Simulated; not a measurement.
## Formation energy and levels of the hydrogen on a lattice site H_O in Al2O3 (R-3c)

Charge states of H_O in Al2O3 (R-3c), set against the band edges. Model: a cell of 80 host atoms with 1 O taken out and 1 H put in.

Program: an electronic-structure code. Level of theory: place-levels on PBEsol runs: charge-transition levels and formation energies with image-charge correction and potential alignment at the atomic sites; PAW set soft_1. Results are calculated unless marked as measured.

Experimental background.

“Multi-petahertz electron interference in Cr:Al2O3 solid-state material” (2018, pmc:5906618) quotes from earlier work for Al2O3, alpha (corundum) (high-purity reference sample): band gap (optical band gap of host from absorption) 8.7 eV [literature value quoted for a high-purity sample; optical absorption edge, temperature …].

Most raw output is cut from this account.

## (1) Starting point

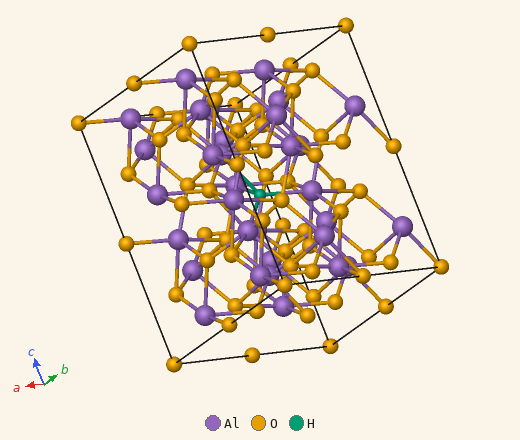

The cell as given, slightly off an axis (aluminium purple, oxygen orange, hydrogen teal). Bonds to atoms that aren't drawn are left out. Some periodic images of atoms are drawn too.

The cell holds 80 atoms: 32 Al, 47 O and 1 H. Its edges and angles: a = 10.278 Å, b = 10.278 Å, c = 10.278 Å, α = 55.3°, β = 55.3°, γ = 55.3°. It derives from Al2O3 (space group R-3c). Nearest the centre at fractional (0.625, 0.278, 0.472): H49 at 0.00 Å, Al2 at 1.86 Å, Al41 at 1.86 Å, Al53 at 1.97 Å, Al54 at 1.97 Å, O16 at 2.53 Å, O80 at 2.53 Å, O58 at 2.62 Å.

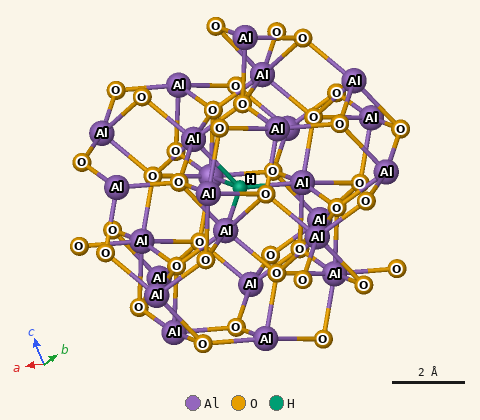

The atoms within 5 Å of the centre.

Screening for the image-charge correction: ε∞ = (3.29, 3.29, 3.26), ε0 = (9.66, 9.66, 11.75), from a response run on this crystal (DFPT, PBEsol) at that run's own cell.

The cell's shortest repeat is 9.5 Å.

## (2) The runs of each charge state

A transition level is the Fermi level at which two charge states cost the same, so each charge needs its own total energy, at its own relaxed structure.

Each atom starts 0.05 Å or so off its site in a random direction: a symmetric start keeps its symmetry, and would miss off-centre moves and Jahn–Teller distortions. Forces are taken at one point at (¼, ¼, ¼). The cell holds 1 electron more than the neutral one, with a uniform background that keeps it neutral on the whole.

The sampling was tested on the host first: at the k-points planned (1x1x1 shifted 0.25 0.25 0.25) its energy lies 0.004 eV an atom from the dense-mesh value, under the bound of 0.02 eV set for this test; that bounds the host's error, not the defect's.

One of the inputs; charge, spin and start change from state to state.

Contents of qm1.relax/input.yaml:

```yaml
crystal:
  lattice:
    - [4.77330533, 2.75586912, 8.67524507]
    - [-4.77330533, 2.75586912, 8.67524507]
    - [0.0, -5.51173823, 8.67524507]
  atoms:
    - { symbol: Al, position: [0.3239766, 0.3239766, 0.3239766] }
    - { symbol: Al, position: [0.4260234, 0.4260234, 0.4260234] }
[... 8 atom lines left out ...]
    - { symbol: Al, position: [0.3239766, 0.3239766, 0.8239766] }
[... 4 atom lines left out ...]
    - { symbol: O, position: [0.47208415, 0.125, 0.77791585] }
[... 1 atom line left out ...]
    - { symbol: O, position: [0.375, 0.22208415, 0.52791585] }
[... 1 atom line left out ...]
    - { symbol: O, position: [0.27791585, 0.47208415, 0.625] }
[... 5 atom lines left out ...]
    - { symbol: O, position: [0.47208415, 0.625, 0.27791585] }
[... 14 atom lines left out ...]
    - { symbol: Al, position: [0.8239766, 0.3239766, 0.3239766] }
[... 3 atom lines left out ...]
    - { symbol: O, position: [0.72208415, 0.02791585, 0.375] }
    - { symbol: O, position: [0.97208415, 0.125, 0.27791585] }
    - { symbol: O, position: [0.52791585, 0.375, 0.22208415] }
[... 1 atom line left out ...]
    - { symbol: H, position: [0.625, 0.27791585, 0.47208415] }
    - { symbol: O, position: [0.77791585, 0.47208415, 0.125] }
[... 2 atom lines left out ...]
    - { symbol: Al, position: [0.5739766, 0.0739766, 0.5739766] }
    - { symbol: Al, position: [0.6760234, 0.1760234, 0.6760234] }
[... 2 atom lines left out ...]
    - { symbol: O, position: [0.52791585, 0.375, 0.72208415] }
    - { symbol: O, position: [0.875, 0.22208415, 0.52791585] }
[... 3 atom lines left out ...]
    - { symbol: Al, position: [0.9260234, 0.9260234, 0.4260234] }
[... 2 atom lines left out ...]
    - { symbol: O, position: [0.72208415, 0.52791585, 0.375] }
[... 7 atom lines left out ...]
    - { symbol: Al, position: [0.5739766, 0.5739766, 0.5739766] }
[... 6 atom lines left out ...]
    - { symbol: O, position: [0.77791585, 0.97208415, 0.625] }
  host:
    repeats: [2, 2, 2]
    atoms:
      - { symbol: Al, position: [0.6479532, 0.6479532, 0.6479532] }
      - { symbol: Al, position: [0.8520468, 0.8520468, 0.8520468] }
      # ... 8 more atoms of the perfect host
total_charge: -1
basis:
  ecutwfc: 420
  xc_grid: 2
hamiltonian:
  xc: pbesol
  pseudopotentials: { kind: paw, paw: { folder: soft_1 }, xc_functional: pbe }
kpoints:
  mp_grid: { grid: [1, 1, 1], shift: [0.25, 0.25, 0.25] }
scf:
  occupations: { method: fixed }
  max_iter: 100
output:
  forces: true
  charged_corrections:
    epsilon: [3.29, 3.29, 3.26]
    static_epsilon: [9.66, 9.66, 11.75]
    defect_position: [0.625, 0.277916, 0.472084]
relax:
  f_tol: 0.02
  max_steps: 80
  random_displacement: { amplitude: 0.05, seed: 3377 }
checkpoint:
  write: "../qm1.relax.run"
  compress: false
  write_wavefunctions: true
  write_every: 100000
```

Launch:

```
$ dft run input.yaml --threads 4 --pin off --max-ram 7536MiB --backend cpu --events-out ev --progress --plain --runs-dir out
```

Defect states can disperse in a cell of this size, so the energy is taken again at a 2×2×2 shifted mesh, on the relaxed structure.

The run of this state that the levels use, under PBEsol:

Contents of qm1.point/input.yaml:

```yaml
crystal:
  checkpoint: "../qm1.relax.run"
  host: checkpoint
total_charge: -1
basis:
  ecutwfc: 420
  xc_grid: 2
hamiltonian:
  xc: pbesol
  pseudopotentials: { kind: paw, paw: { folder: soft_1 }, xc_functional: pbe }
kpoints:
  mp_grid: { grid: [2, 2, 2], shift: [0.5, 0.5, 0.5] }
scf:
  occupations: { method: fermi_dirac, width: 0.01 }
  max_iter: 100
output:
  forces: true
  eigenvalues: true
  charged_corrections:
    epsilon: [3.29, 3.29, 3.26]
    static_epsilon: [9.66, 9.66, 11.75]
    defect_position: [0.625, 0.277916, 0.472084]
  eigenstates: { localisation: true }
  populations: true
  band_densities: [{ bands: [v1, v1] }, { bands: [c1, c1] }]
  write_density: true
  write_potential: true
  volumetric_format: npy
checkpoint:
  read: "../qm1.relax.run"
  write: "../qm1.point.run"
  compress: false
  write_wavefunctions: false
  write_every: 100000
```

Relaxations under PBEsol at one point at (¼, ¼, ¼); times on 4 threads of Arm Neoverse V1, shared host:

```tsv
charge	moment (μB)	occupations	outcome	steps	largest displacement against the far atoms (Å)	time
−1	0	fixed	converged	13	0.62	1.7 min
0	1	fixed	converged	8	0.35	2.3 min
+1	0	fixed	converged	5	0.11	46 s
+2	1	fixed	converged	7	0.11	3 min
```

Single points under PBEsol at a 2×2×2 shifted mesh; times on 4 threads of Arm Neoverse V1, shared host:

```tsv
charge	moment (μB)	occupations	outcome	time
−1	0	fermi-dirac	converged	72 s
0	1	fermi-dirac	converged	2.5 min
+1	0	fermi-dirac	converged	67 s
+2	1	fermi-dirac	converged	2.8 min
```

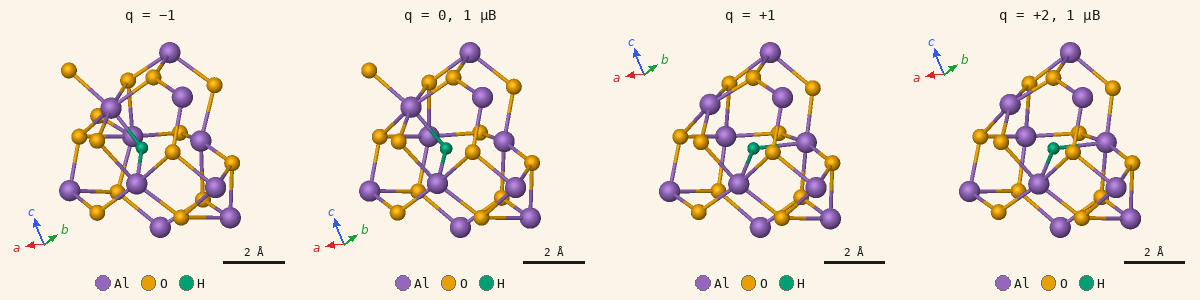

The structures near the centre after relaxation with PBEsol, by charge.

Distances (Å) from H49 to the nearest atoms after relaxation with PBEsol:

```tsv
charge	moment (μB)	1.	2.	3.	4.	5.	6.
−1	0	Al 1.55	Al 1.68	O 2.20	Al 2.31	Al 2.37	O 2.39
0	1	Al 1.68	Al 1.85	Al 2.19	Al 2.24	O 2.39	O 2.42
+1	0	Al 1.92	Al 1.92	Al 2.16	Al 2.16	O 2.56	O 2.56
+2	1	Al 1.91	Al 1.91	Al 2.15	Al 2.15	O 2.56	O 2.56
```

## (3) place-levels, PBEsol

A charged cell interacts with its images and the background, and its potential has another zero than the host's. place-levels removes the first by a point-charge model, screened by the static dielectric constant since the ions have relaxed around the charge, and the second by comparing potentials at atoms far from the defect.

The host is a run of the defect-free crystal in the same cutoffs, grids and k-points, so that basis and sampling errors cancel in part in the differences. The host is run in a cell of 10 atoms on a matching mesh. Its band edges are searched through the zone by a band path, so the gap is smaller than, or equal to, that on the mesh. Chemical potentials are energies per atom of O (O2 molecule) and H (H2 molecule), run with the same functional and cutoff.

Contents of levels.point.yaml:

```yaml
host:
  run: host.point.run
states: [qm1.point.run, q0_M1.point.run, qp1.point.run, qp2_M1.point.run]
geometry_from:
  qm1.point.run: qm1.relax.run
  q0_M1.point.run: q0_M1.relax.run
  qp1.point.run: qp1.relax.run
  qp2_M1.point.run: qp2_M1.relax.run
  host.point.run: host.relax.run
chemical_potentials:
  O:
    energy: -558.291301
    dataset: <sha256 of the dataset>
  H:
    energy: -15.609228
    dataset: "<sha256 of the dataset>"
epsilon: [3.29, 3.29, 3.26]
static_epsilon: [9.66, 9.66, 11.75]
vertical:
  - { from: qm1.point.run, to: qm1.point_neutral.run }
  - { from: qp1.point.run, to: qp1.point_neutral.run }
  - { from: qp2_M1.point.run, to: qp2_M1.point_neutral.run }
```

Launch:

```
$ dft place-levels levels.point.yaml -- --threads 4 --pin off --max-ram 7536MiB
```

Wall time 0.51 s (4 threads of Arm Neoverse V1, shared host).

Levels between the charges placed, in eV above the valence top:

```tsv
	gap (eV)	(+2/+1)	(+1/0)	(0/−1)
PBEsol	6.04	0.00	5.76	5.95
```

Corrections by state:

```tsv
charge	moment (μB)	image terms and alignment (eV)	band filling (eV)	ε used	over the lowest of its charge, as the program ranks them, band filling apart (eV)
+2	1.0	0.446	-0.515	principal values (9.66, 9.66, 11.75)	0.000
+1	0.0	0.117	-	principal values (9.66, 9.66, 11.75)	0.000
0	1.0	0.000	-	-	0.000
−1	0.0	0.319	-	principal values (9.66, 9.66, 11.75)	0.000
```

The charged structures listed were also run neutral, and place-levels reads from each pair, by the potential or the spins, how wide the charge is by which they differ; that can be the carrier of either run.

```tsv
charge	rms radius (Å)	spread where it is widest against the cell (Å)	wide from (Å)	reading
+2	4.1	2.64	1.36	wide
+1	3.1	2.09	1.36	wide
−1	1.6	1.10	1.36	narrow
```

The neutral runs of these pairs need not share the spin of the lowest neutral state, and very wide values only mean spread over the cell.

From the program's caveats on the states, each cut to its opening words:

- charge +2 (1 μB): it parts from the run at its places by a charge that spreads by about 2.6 Å along one vector (1.4 Å or more is wide), by its potential at epsilon [3.29, 3.29, [...]
- charge +2 (1 μB): a band-filling correction moves a carrier to the host's band edge, which changes its energy by -0.515 eV
- charge +2 (1 μB): its moments are held at its close (magnetization.spin_locking), by a field of 0.003 eV a Bohr magneton, and its energy and levels are of the state that this [...]
- charge +1: it parts from the run at its places by a charge that spreads by about 2.1 Å along one vector (1.4 Å or more is wide), by its potential at epsilon [3.29, 3.29, [...]
- charge 0 (1 μB): its displacements don't fall off away from the defect: farther atoms stand 0.014 Å off the host's places
- charge −1: its displacements don't fall off away from the defect: farther atoms stand 0.026 Å off the host's places

The host's formation energy from the elements is -3.093 eV per atom; it sets how far the chemical potentials can move.

Limit set by the element alone; other compounds of these elements are not counted. Chemical potentials from the elements' reference states: Al 0.00 eV, O -5.15 eV, H 0.00 eV. Formation energy by charge state (Al-rich; gap 6.04 eV):

```tsv
charge	at valence top (eV)	at conduction bottom (eV)	correction included (eV)
+2	-2.74	9.34	-0.07
+1	-2.74	3.30	0.12
0	3.02	3.02	0.00
−1	8.97	2.93	0.32
```

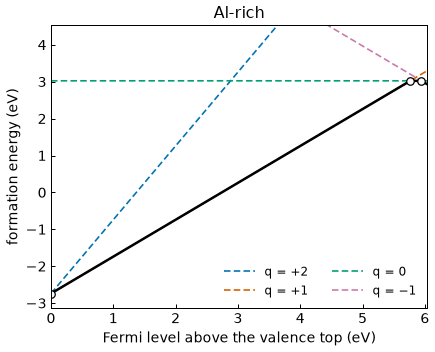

Formation energy against Fermi level; the thick line follows the lowest charge state and circles mark the transition levels.

Limit set by the element alone; other compounds of these elements are not counted. Chemical potentials from the elements' reference states: O 0.00 eV, Al -7.73 eV, H 0.00 eV. Formation energies (O-rich), with the Fermi level at the valence top and at the conduction bottom (gap 6.04 eV):

```tsv
charge	at valence top (eV)	at conduction bottom (eV)	correction included (eV)
+2	2.42	14.49	-0.07
+1	2.42	8.45	0.12
0	8.18	8.18	0.00
−1	14.12	8.09	0.32
```

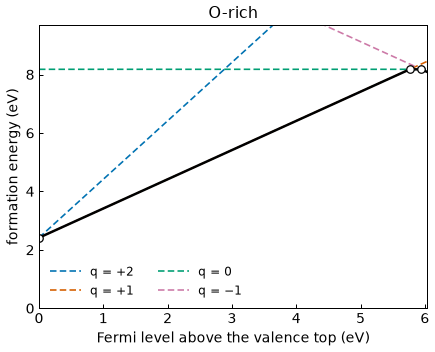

Formation energy against Fermi level; the thick line follows the lowest charge state and circles mark the transition levels.

Charge transition levels, in eV, zero at the valence-band top of the host:

```tsv
	conduction bottom	valence top
H_O	6.04	0.00
```

```tsv
	level	energy (eV)
H_O	(+2/+1)	0.00
H_O	(+1/0)	5.76
H_O	(0/−1)	5.95
```

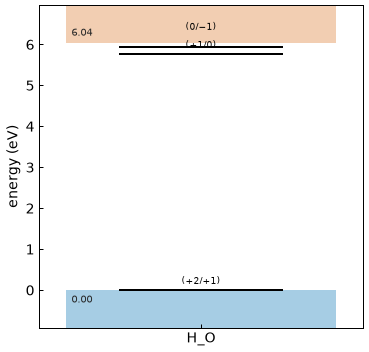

Charge transition levels. Shaded: valence and conduction bands.

## (4) The same at the relaxations' own k-points

The relaxations' own energies give the levels at their sampling, for comparison.

Contents of levels.relax_mesh.yaml:

```yaml
host:
  run: host.relax.run
states: [qm1.relax.run, q0_M1.relax.run, qp1.relax.run, qp2_M1.relax.run]
chemical_potentials:
  O:
    energy: -558.291301
    dataset: <sha256 of the dataset>
  H:
    energy: -15.609228
    dataset: "<sha256 of the dataset>"
```

Launch:

```
$ dft place-levels levels.relax_mesh.yaml -- --threads 4 --pin off --max-ram 7536MiB
```

Wall time 0.15 s (4 threads).

Levels between neighbouring charges, in eV above the valence top:

```tsv
	gap (eV)	(+2/+1)	(+1/0)	(0/−1)
one point at (¼, ¼, ¼)	6.04	0.00	5.76	5.89
a 2×2×2 shifted mesh	6.04	0.00	5.76	5.95
```

Going from one point at (¼, ¼, ¼) to a 2×2×2 shifted mesh moves the levels that carry no band-filling term by up to 0.05 eV and formation energies against the elements by up to 0.12 eV; band-filling terms, which differ between samplings, are in these energies.

## (5) Outcome

```json
{
 "gap of the host": "6.04 eV (PBEsol)",
 "level (plus 2/plus 1)": "0.00 eV above the valence top (-0.52 eV above the valence top without the band-filling term)",
 "level (plus 1/0)": "5.76 eV above the valence top",
 "level (0/minus 1)": "5.95 eV above the valence top",
 "lowest of the charges placed, just above the valence top (0.02 eV)": "+1",
 "lowest of the charges placed, just below the conduction bottom (0.02 eV)": "−1",
 "lowest formation energy at mid-gap of the charges run, Al-rich": "0.28 eV",
 "lowest formation energy at mid-gap of the charges run, O-rich": "5.43 eV"
}
```

What this shows: Of the charges placed (−1, 0, +1 and +2), the lowest changes at 5.76 eV (+1/0) and 5.95 eV (0/−1) above the valence top, in a gap of 6.04 eV. (0/−1) lies nearer to a band edge than the share of the finite-size correction in it (0.32 eV), and that correction holds for a localised charge alone. (0/−1) lies 0.09 eV from a band edge, less than the doubt on such levels. Charges below −1 were not placed, so these runs say nothing of levels that involve them. States placed: +2 at 1 μB; +1 at 0 μB; 0 at 1 μB; −1 at 0 μB. Other spin states or structures, where not listed, weren't placed. The program finds carriers beyond a band edge of the host and adds a band-filling term at charge +2 (-0.52 eV); steps to such a charge show no bound level, and a defect level inside a band would be read the same way. H is taken at its element; compounds, which aren't counted here, bound the chemical potentials and would shift these formation energies. Going from one point at (¼, ¼, ¼) to a 2×2×2 shifted mesh moves the levels that carry no band-filling term by up to 0.05 eV and formation energies against the elements by up to 0.12 eV; band-filling terms, which differ between samplings, are in these energies. Limits: PBEsol makes the gap too small and tends to spread out bound carriers; where a gas molecule sets a chemical potential or the host's formation energy, its binding is uncorrected; force components of up to 0.13 eV/Å remain in a run at the final settings.

Calculation against experiment:

| quantity | measured | PBEsol |
| --- | --- | --- |
| band gap (least gap of the host; the measured gap is an optical one, which needn't be the least gap) (eV) | 8.7 | 6.04 (-2.66 eV) |

Measured values from pmc:5906618 (2018).

**Verdict.** The band gap is off by -2.66 eV: a clear miss. Local and semilocal functionals usually give gaps below the measured ones. An optical gap can lie under the band gap by the exciton's binding. Zero-point and thermal motion shift the measured gap.

[Logs are printed without paths, hosts, clocks, repeated set-up lines and the standing remarks that a program may print on its own settings, such as how far it seeks lower states.]

[Hosts, paths, dates, database ids (printed as entryN), source tags and the programs' standing remarks are cut or masked in the printed files.]

[Where a table of states has a column of steps, it counts the stored structures, which are thinned; the runs took as many ionic steps or more.]

[A defect's name tells the site on which it was built; relaxed atoms can leave that site.]

[For some hosts the program warned that the k-mesh of the response run may be too coarse for force constants and the static dielectric constant; such warnings are not shown here.]
